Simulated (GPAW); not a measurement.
# The (100) face of bcc Rb (6-atom slab): surface electronic structure, part 2 of 2

Aim: the bands that angle-resolved photoemission would see on the (100) face of bcc Rb (6-atom slab), and the vacuum level.

GPAW 26.7.0; DFT, PBEsol, PAW datasets of GPAW, plane waves, scalar-relativistic.

So far, work function, upper face (eV): step 2 (relaxation) 2.14.

**3. Bands by layer**

The main run: bands along the zone's path, each state's share in the top and middle regions, the DOS and the planar potential.

File run.py:

```python
import json
import numpy as np
from ase import Atoms
from ase.parallel import paropen
from gpaw import GPAW, PW, FermiDirac, Mixer, MixerDif, setup_paths

setup_paths.insert(0, '.')
atoms = Atoms(['Rb', 'Rb', 'Rb', 'Rb', 'Rb', 'Rb'],
              cell=[[5.605, 0.0, 0.0], [0.0, 5.605, 0.0], [0.0, 0.0, 30.0125]],
              scaled_positions=[[1.0, 1.0, 0.733444], [0.5, 0.5, 0.640067], [1.0, 1.0, 0.546689], [0.5, 0.5, 0.453311], [1.0, 1.0, 0.359933], [0.5, 0.5, 0.266556]],
              pbc=(True, True, True))
params = dict(mode=PW(420),
              xc='PBEsol',
              kpts={'size': (8, 8, 1), 'gamma': True},
              occupations=FermiDirac(0.05),
              nbands=-28,
              maxiter=200,
              txt='gs.txt',
              mixer=Mixer(0.05, 8, 80))
atoms.calc = calc = GPAW(**params)
atoms.get_potential_energy()
ef = calc.get_fermi_level()
nk, ns = len(calc.get_ibz_k_points()), calc.get_number_of_spins()
out = dict(free=atoms.get_potential_energy(force_consistent=True), ef=ef, nel=calc.get_number_of_electrons(), cell=atoms.cell[:], frac=atoms.get_scaled_positions(wrap=False),
           eig=[[calc.get_eigenvalues(k, s) for k in range(nk)] for s in range(ns)], forces=atoms.get_forces(apply_constraint=False))
out['v'] = calc.get_electrostatic_potential().mean(axis=(0, 1))
out['site_potential'] = calc.get_atomic_electrostatic_potentials()
dos = calc.dos(shift_fermi_level=False)
e = ef + np.arange(-30, 12, 0.05)
out['e'], out['dos'] = e - ef, dos.raw_dos(e, width=0.15)
kpts = [[0.5, 0.5, 0.0], [0.475, 0.475, 0.0], [0.45, 0.45, 0.0], [0.425, 0.425, 0.0], ..., [0.5, 0.464286, 0.0]]  # list cut here
bands = calc.fixed_density(kpts=kpts, symmetry='off', txt='bands.txt', convergence={'bands': -7})
out['band_e'] = [[bands.get_eigenvalues(k, s) for k in range(len(kpts))] for s in range(ns)]
bands.write('bands.gpw', mode='all')
with paropen('out.json', 'w') as f:
    json.dump(out, f, default=lambda a: a.tolist())
```

The run is started by

```bash
> gpaw-setup -f PBEsol Rb > setup.log
> OMP_NUM_THREADS=1 mpirun -n 4 gpaw python run.py > run.log
```

What it wrote:

```text
__  _  _
 | _ |_)|_||  |
 |__||  | ||/\| - 26.7.0

units:  Angstrom and eV
cores:  4
OpenMP: True

Versions:

Paths:

Git-hashes:

OMP_NUM_THREADS: 1

Environment variables:
  GPAW_CPUPY:          False
  GPAW_DEBUG:          False
  GPAW_MPI_BACKEND:    cgpaw
  GPAW_MPI_OPTIONS:    None
  GPAW_NO_C_EXTENSION: False
  GPAW_NO_GPU_MPI:     False
  GPAW_TRACE:          False
  GPAW_USE_GPUS:       False

Input parameters:
  mode=PW(ecut=420.0),
  kpts=MonkhorstPack(size=(8, 8, 1), gamma=True),
  maxiter=200,
  mixer=Pulay(name='pulay', nmaxold=8, beta=0.05, weight=80, sigma=0.015, g_ss=None),
  nbands=-28,
  occupations=Occupations(name='fermi-dirac', width=0.05, fixmagmom=False),
  xc=XC(name='PBEsol')

Diagonalizing LCAO Hamiltonian
Converting LCAO to pw mode
    .-------------.
   /|             |
  / |             |
 *  |             |
 |  |             |
 |  |             |
 |  |             |
 |  |             |
 |  |             |
 |  |             |
 |  |             |
 |  |             |
 |  |             |
 Rb |             |
 |  |             |
 |  |    Rb       |
 |  |             |
 |  |             |
 |  |             |
 |  |             |
 Rb |             |
 |  |             |
 |  |    Rb       |
 |  |             |
 |  |             |
 |  |             |
 |  |             |
 Rb |             |
 |  |             |
 |  |    Rb       |
 |  |             |
 |  |             |
 |  |             |
 |  |             |
 |  |             |
 |  |             |
 |  |             |
 |  .-------------.
 | /             /
 |/             /
 *-------------*

Atoms  # Å, Bohr magnetons
|   | symbol |        x |        y |         z |    initial magnetic moments |
|---|--------|----------|----------|-----------|-----------------------------|
| 0 |     Rb | 5.605000 | 5.605000 | 22.012488 | ( 0.0000,  0.0000,  0.0000) |
| 1 |     Rb | 2.802500 | 2.802500 | 19.210011 | ( 0.0000,  0.0000,  0.0000) |
| 2 |     Rb | 5.605000 | 5.605000 | 16.407504 | ( 0.0000,  0.0000,  0.0000) |
| 3 |     Rb | 2.802500 | 2.802500 | 13.604996 | ( 0.0000,  0.0000,  0.0000) |
| 4 |     Rb | 5.605000 | 5.605000 | 10.802489 | ( 0.0000,  0.0000,  0.0000) |
| 5 |     Rb | 2.802500 | 2.802500 |  8.000012 | ( 0.0000,  0.0000,  0.0000) |

Unit cell  # Å
| periodic |        x |        y |         z |   lengths |    angles |
|----------|----------|----------|-----------|-----------|-----------|
|      yes | 5.605000 | 0.000000 |  0.000000 |  5.605000 | 90.000000 |
|      yes | 0.000000 | 5.605000 |  0.000000 |  5.605000 | 90.000000 |
|      yes | 0.000000 | 0.000000 | 30.012500 | 30.012500 | 90.000000 |

Number of symmetries: 8
Symmetry operations  # r_c * U_cc + t_c -> r_c
|   | kind |            matrix            |
|---|------|------------------------------|
| 0 |  E   |  1, 0, 0,  0, 1, 0,  0, 0, 1 |
| 1 |  σ   |  1, 0, 0,  0,-1, 0,  0, 0, 1 |
| 2 |  σ   |  0, 1, 0,  1, 0, 0,  0, 0, 1 |
| 3 |  C4  |  0, 1, 0, -1, 0, 0,  0, 0, 1 |
| 4 |  C4  |  0,-1, 0,  1, 0, 0,  0, 0, 1 |
| 5 |  σ   |  0,-1, 0, -1, 0, 0,  0, 0, 1 |
| 6 |  σ   | -1, 0, 0,  0, 1, 0,  0, 0, 1 |
| 7 |  C2  | -1, 0, 0,  0,-1, 0,  0, 0, 1 |

BZ-sampling:
  Number of BZ points: 64
  Number of IBZ points: 15

  Monkhorst-Pack size: [8, 8, 1]
  Monkhorst-Pack shift: [0.0625, 0.0625, 0.0]

K-points  # in reciprocal-cell coordinates
|     |                                coordinates |     weight |
|-----|--------------------------------------------|------------|
|   0 | (  0.00000000,   0.00000000,   0.00000000) | 0.01562500 |
|   1 | (  0.12500000,   0.00000000,   0.00000000) | 0.06250000 |
|   2 | (  0.12500000,   0.12500000,   0.00000000) | 0.06250000 |
|   3 | (  0.25000000,   0.00000000,   0.00000000) | 0.06250000 |
|   4 | (  0.25000000,   0.12500000,   0.00000000) | 0.12500000 |
|   5 | (  0.25000000,   0.25000000,   0.00000000) | 0.06250000 |
|   6 | (  0.37500000,   0.00000000,   0.00000000) | 0.06250000 |
|   7 | (  0.37500000,   0.12500000,   0.00000000) | 0.12500000 |
|   8 | (  0.37500000,   0.25000000,   0.00000000) | 0.12500000 |
|   9 | (  0.37500000,   0.37500000,   0.00000000) | 0.06250000 |
| ... |                                            |            |
|  14 | (  0.50000000,   0.50000000,   0.00000000) | 0.01562500 |

Plane wave coefficients: 18462
Cutoff: 420.0 eV

Spin-components: 1 (collinear spins)
Bands:           55
Projectors:      30
Spin-degeneracy: 2
Datatype:        complex128

  Storage: CPU
  Wave functions: 243_526_800 bytes (60_881_700 per core)
  Projectors: 88_555_200 bytes (22_138_800 per core)

Parallelization:
  kpt:    4
  domain: 1
  band:   1

Density:
  Valence electrons: 54.0
  Components: 1
  Grid points: [ 27  27 144]
  Charge: 0.0  # |e|

Potential:
  Grid points: [ 27  27 144]

species:
  Rb:
    name:    Rubidium
    Z:       37.0
    valence: 9
    core:    28
    charge:  0.0  # [|e|]
    compensation charges:
      type: gauss
      rc: 0.38  # [Å]
      lmax: 2
    cutoffs:
      filter: 2.43  # [Å]
      core: 1.99  # [Å]
    projectors
    | kind |    occ | energy [eV] | rcut [Å] |
    |------|--------|-------------|----------|
    |   4s |  2.000 |     -31.891 |    1.376 |
    |   5s |  1.000 |      -2.222 |    1.376 |
    |   4p |  6.000 |     -15.981 |    1.270 |
    |    p |        |      11.231 |    1.270 |
    |    d |        |       0.000 |    1.217 |

    Using partial waves for Rb as LCAO basis

Reference energy: -486317.590318  # eV

eigensolver:
  PPCG
  Converge bands: occupied
  niter=2

density mixing:
  Pulay-Mixer
  Linear mixing parameters: 0.05
  Old densities: 8
  Fourier metric: weight=80, sigma=0.015

occupation numbers:
  Fermi-Dirac:
    width: 0.0500  # eV

poisson solver:
  ecut: 3360.0  # eV

xc functional:
  name: PBEsol with 2 nearest neighbor stencil

Initialization done in: 3.742 s

convergence criteria:
- Maximum [total energy] change in last 3 cyles: 0.0005 eV / valence electron
- Maximum integral of absolute [dens]ity change: 0.0001 electrons / valence electron
- Maximum integral of absolute [eigenst]ate change: 4e-08 eV^2 / valence electron
maximum number of iterations: 200

SCF iterations
|iter     |     time |      energy | eigst |  dens |
|---------|----------|-------------|-------|-------|
|iter:   1|       0s |   -5.999332 | +0.31 |       |
|iter:   2|       5s |   -6.279243 | -1.69 | -1.26 |
|iter:   3|      10s |   -5.854480 | -2.49 | -1.29 |
|iter:   4|      15s |   -5.631537 | -2.94 | -1.45 |
|iter:   5|      20s |   -5.518620 | -2.94 | -1.59 |
|iter:   6|      25s |   -5.510520 | -3.84 | -1.73 |
|iter:   7|      30s |   -5.524282c| -3.80 | -1.76 |
|iter:   8|      35s |   -5.533583c| -4.25 | -2.11 |
|iter:   9|      40s |   -5.524024c| -3.97 | -2.09 |
|iter:  10|      45s |   -5.523907c| -5.06 | -2.77 |
|iter:  11|      50s |   -5.523935c| -6.73 | -3.10 |
|iter:  12|      56s |   -5.524067c| -6.28 | -3.18 |
|iter:  13|      62s |   -5.524047c| -7.30 | -3.73 |
|iter:  14|      68s |   -5.524059c| -7.97c| -3.96 |
|iter:  15|      70s |   -5.524060c| -8.16c| -4.17c|

Converged in 15 steps
SCF loop duration: 74.819 s (4.988 s/step)
Energy contributions relative to reference atoms: (reference = -486317.590318)

Energy contributions:
  Kinetic:           5.910060
  Coulomb:          -4.995110
  Zero:             -0.199706
  External:          0.000000
  Xc:               -6.216130
  Entropy:          -0.046347
  Spinorbit:         0.000000
  ----------------------------
  Free energy:      -5.547233
  Extrapolated:     -5.524060

dipole moment: (-64.323512, -64.323512, -0.000068)  # |e|*Ang

Fermi level: -0.206
Eigenvalues  # (at kpt = [0.000, 0.000, 0.000])
| band index |      eig [eV] | occ [0-2] |
|------------|---------------|-----------|
|          0 |       -29.349 |     2.000 |
|        ... |               |           |
|         20 |       -13.126 |     2.000 |
|         21 |       -13.122 |     2.000 |
|         22 |       -13.116 |     2.000 |
|         23 |       -13.116 |     2.000 |
|         24 |        -2.129 |     2.000 |
|         25 |        -1.785 |     2.000 |
|         26 |        -1.251 |     2.000 |
|         27 |        -0.588 |     1.999 |
|         28 |         0.077 |     0.007 |
|         29 |         0.665 |     0.000 |
|         30 |         1.102 |     0.000 |
|         31 |         1.225 |     0.000 |
|         32 |         1.331 |     0.000 |
|         33 |         1.365 |     0.000 |
|         34 |         1.802 |     0.000 |
|         35 |         2.123 |     0.000 |
|        ... |               |           |
|         54 |         3.869 |     0.000 |

No gap
No difference between direct/indirect transitions

Forces  # eV/Ang
|        x |       y |        z |
|----------|---------|----------|
| -0.00000 | 0.00000 | -0.00024 |  # Rb   0
|  0.00000 | 0.00000 | -0.00932 |  # Rb   1
|  0.00000 | 0.00000 |  0.01276 |  # Rb   2
| -0.00000 | 0.00000 | -0.01181 |  # Rb   3
|  0.00000 | 0.00000 |  0.00580 |  # Rb   4
|  0.00000 | 0.00000 |  0.00180 |  # Rb   5

Force computation time: 0.639  # s
```

Elapsed: 6 min, on 4 MPI ranks of Intel Xeon Platinum 8488C (Sapphire Rapids), shared host; 24 min of CPU time.

Numbers from this step:

```
free energy               : -5.547 eV
Fermi energy              : -0.2058 eV
work function, upper face : 2.156 eV
work function, lower face : 2.156 eV
DOS at the Fermi level    : 5.509 states/eV/cell
```

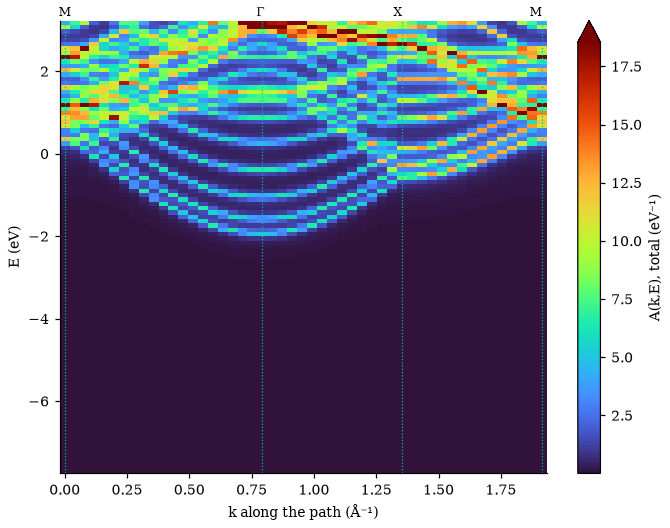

A(k,E), total over k along the path and E. Zero: Fermi level.

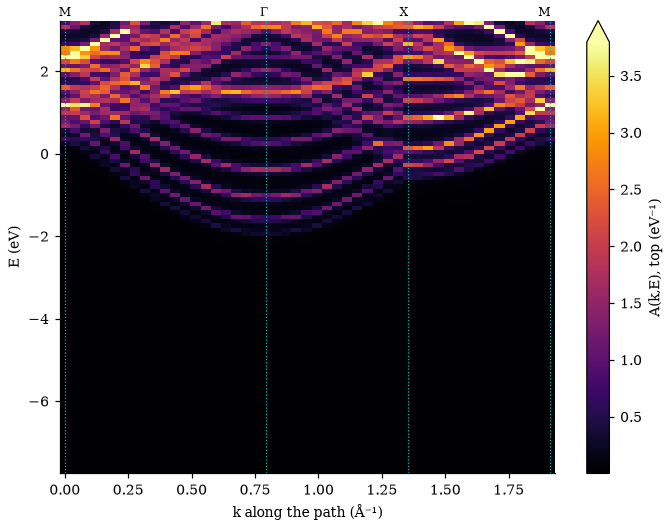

A(k,E), top over k along the path and E. Zero: Fermi level.

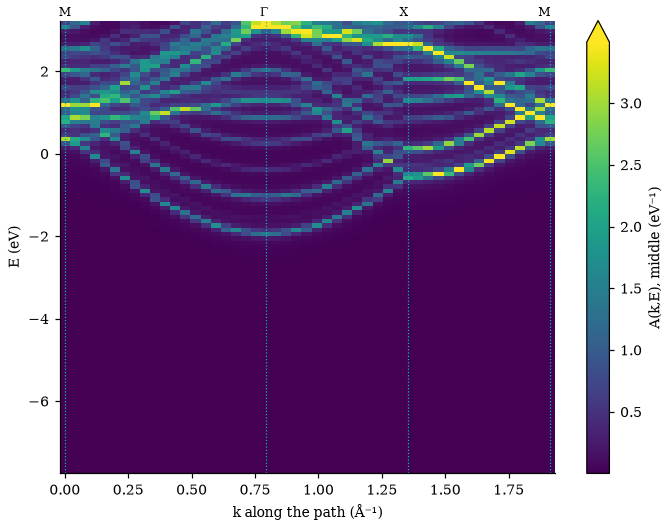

A(k,E), middle over k along the path and E. Zero: Fermi level.

Peaks of A(k,E) at the labelled points: for each region the eleven nearest the zero at most, each over 6 % of that point's highest, and the highest may be left out; weight and spread sum the levels within three half widths or 0.3 eV, so near peaks share levels. Peaks of the spectral function, the first 40 of 93 rows:

```csv
point,weight on,E (eV),A (1/eV),weight near the peak,rms spread of levels (eV)
M,total,0.34,13.2,2,0
M,total,0.7,15.58,6,0.105
M,total,0.82,16.8,6,0.105
M,total,0.96,16.02,10,0.198
M,total,1.2,24.89,6,0.112
M,total,1.58,13.46,2,0
M,total,2.02,13.38,2,0
M,total,2.34,25.77,6,0.087
M,total,2.52,14.83,6,0.087
M,total,3.1,12.94,2,0
M,top,0.34,0.75,0.104,0
M,top,0.7,2.329,0.679,0.12
M,top,0.96,2.142,1.649,0.2
M,top,1.2,5.862,1.234,0.097
M,top,1.58,2.798,0.413,0
M,top,2.02,3.359,0.495,0
M,top,2.34,9.206,1.942,0.08
M,top,2.52,3.809,1.942,0.08
M,top,3.1,2.487,0.381,0
M,middle,0.34,3.403,0.528,0
M,middle,0.82,4.044,0.748,0.058
M,middle,1.2,5.331,0.935,0.06
M,middle,1.58,0.883,0.115,0
M,middle,2.02,2.56,0.405,0
M,middle,2.34,0.722,0.344,0.08
M,middle,2.52,1.741,0.344,0.08
M,middle,3.1,2.109,0.329,0
Γ,total,-1.92,6.516,1,0
Γ,total,-1.58,6.586,1,0
Γ,total,-1.04,6.449,1,0
Γ,total,-0.38,6.489,1,0
Γ,total,0.28,6.522,1,0
Γ,total,0.88,6.488,1,0
Γ,total,1.32,7.887,4,0.102
Γ,total,1.44,9.321,4,0.102
Γ,total,1.56,12.64,4,0.102
Γ,total,2,6.804,1,0
Γ,total,2.32,6.861,1,0
Γ,top,-1.92,0.423,0.061,0
Γ,top,-1.58,1.209,0.185,0
```

The planar mean, electrostatic potential oscillates, so the rows of the table below give means over windows of 2.81 Å about each position, cut where the curve ends. Its maxima inside the range that stand out by 2 % of the span (Å: eV): 9.4: 0.962, 12.2: 0.953, 15.0: 0.945, 17.8: 0.953, 20.6: 0.961. Its minima: 8.0: -5.11, 10.8: -4.93, 13.7: -4.95, 16.4: -4.95, 19.2: -4.93, 22.0: -5.11.

From the Fermi level. Table of planar mean, electrostatic potential by z; means over each step:

```
z (Å)  planar mean, electrostatic potential (eV)
 1.41                                       2.16
 4.21                                       2.11
 7.02                                     -0.657
 9.83                                      -1.25
12.64                                      -1.26
15.45                                      -1.26
18.27                                      -1.24
21.07                                      -1.30
23.88                                       1.29
26.69                                       2.14
29.50                                       2.16
```

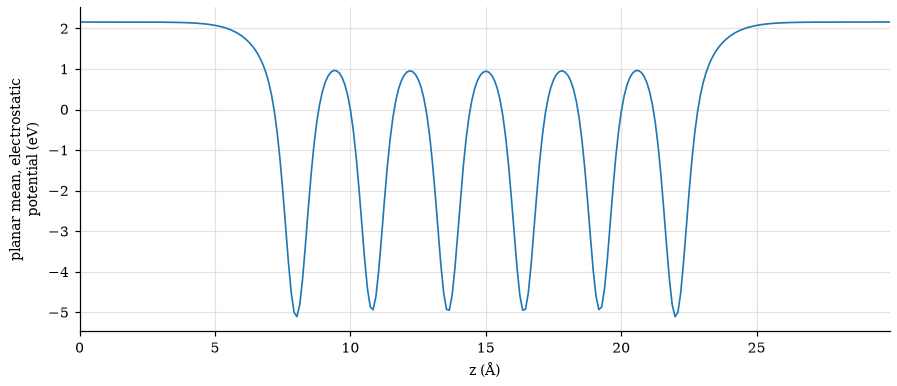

Planar mean, electrostatic potential, plotted against z.

The DOS has structure finer than the step of the table below, so its rows give means over 1 eV, whole bins alone (the curve runs from -14.7 to 2.9 eV). Peaks (eV: height): -13.0: 81.0.

The DOS by E, zero at the Fermi level; means over each step:

```
E (eV)  DOS (states/eV/cell)
   -14                 0.135
   -13                  35.9
   -12                1.0e-3
   -11                     0
   -10                     0
    -9                     0
    -8                     0
    -7                     0
    -6                     0
    -5                     0
    -4                     0
    -3                     0
    -2                 0.565
    -1                  2.97
     0                  5.83
     1                  9.88
     2                  13.3
```

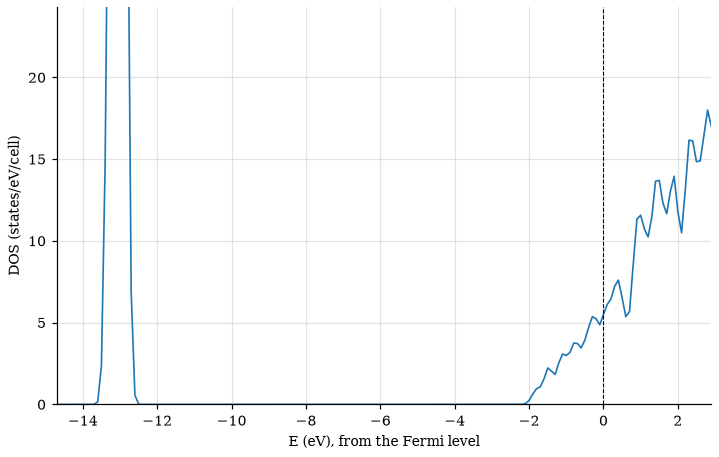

DOS, plotted against E. The peaks of deep states run off the scale.

Electrostatic potential energy averaged over the atom's compensation charge by atom:

| atom | electrostatic potential energy averaged over the atom's compensation charge (eV) |
| --- | --- |
| Rb1 | -102 |
| Rb2 | -102 |
| Rb3 | -102 |
| Rb4 | -102 |
| Rb5 | -102 |
| Rb6 | -102 |

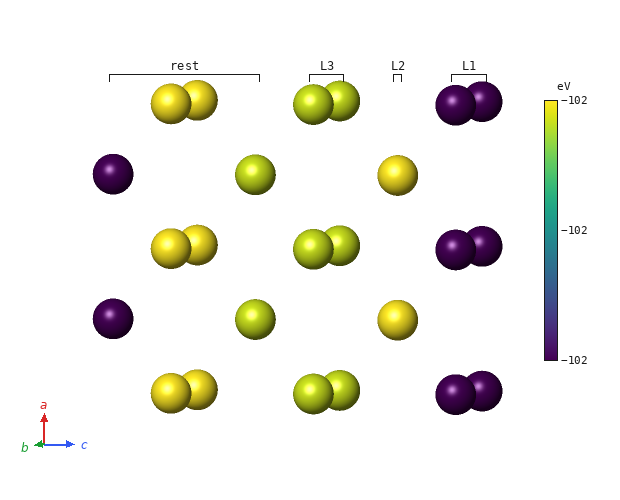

Atoms coloured by electrostatic potential energy averaged over the atom's compensation charge. 2×1×1 cells are drawn. Some periodic images of atoms are drawn too.

States with weight above 0.08 nearest the zero at M of the zone, within the window kept, -1.9 to 3.3 eV (levels that the program groups as degenerate share a row):

```csv
E (eV),"weight, total","weight, top","weight, middle"
0.34,2.00,0.10,0.53
0.70,2.00,0.33,0.10
0.82,2.00,0.09,0.59
0.96,2.00,0.27,0.06
1.18,2.00,0.58,0.36
1.21,2.00,0.39,0.51
1.59,2.00,0.41,0.12
2.01,2.00,0.49,0.41
2.33,2.00,0.70,0.05
2.35,2.00,0.75,0.03
```

States with weight above 0.08 nearest the zero at Γ of the zone, within the window kept, -1.9 to 3.3 eV (levels that the program groups as degenerate share a row):

| E (eV) | weight, total | weight, top | weight, middle |
| --- | --- | --- | --- |
| -1.92 | 1.00 | 0.06 | 0.27 |
| -1.58 | 1.00 | 0.18 | 0.02 |
| -1.04 | 1.00 | 0.26 | 0.23 |
| -0.38 | 1.00 | 0.26 | 0.06 |
| 0.28 | 1.00 | 0.21 | 0.14 |
| 0.87 | 1.00 | 0.14 | 0.18 |
| 1.31 | 1.00 | 0.06 | 0.27 |
| 1.43 | 1.00 | 0.26 | 0.02 |
| 1.54 | 1.00 | 0.27 | 0.07 |
| 1.57 | 1.00 | 0.18 | 0.02 |

States with weight above 0.08 nearest the zero at X of the zone, within the window kept, -1.9 to 3.3 eV (levels that the program groups as degenerate share a row):

```csv
E (eV),"weight, total","weight, top","weight, middle"
-0.54,2.00,0.11,0.60
-0.27,2.00,0.34,0.06
0.12,2.00,0.47,0.47
0.83,2.00,0.60,0.15
1.32,2.00,0.42,0.33
1.82,2.00,0.41,0.30
2.31,2.00,0.58,0.16
2.64,4.00,0.51,0.78
2.84,2.00,0.21,0.26
3.12,2.00,0.64,0.26
```

The largest force component on a free atom is 0.009 eV/Å, so the atoms are at rest for these settings too.

**4. Outcome**

```
work function          : 2.16 eV
states held at the top : 2.35 eV at M (38 % on each face)
```

The Fermi level of the (100) face of bcc Rb (6-atom slab) lies 2.16 eV below the vacuum. 1 level of weight over 0.3 between −3.0 and 3.0 eV at the labelled points keeps to the outer layers (over 36 % in the top region, under 6 % in the middle), as surface states do (in so thin a slab a quantum-well level with a node in the middle can look the same); it lies at 2.35 eV (M), an empty state that only inverse or two-photon photoemission would see. Small or evenly spaced maxima in the DOS and spectra can be ripples of the k-mesh or the slab's few quantum-well levels.

[Logs are printed without paths, hosts, clocks, repeated set-up lines and the standing remarks that a program may print on its own settings, such as how far it seeks lower states.]

[Hosts, paths, dates, database ids (printed as entryN), source tags and the programs' standing remarks are cut or masked in the printed files.]

[Maps of the electrostatic potential energy from the unnamed code leave out the sawtooth potential of an applied field or a dipole correction, so their vacuum need not be flat; work functions include it.]
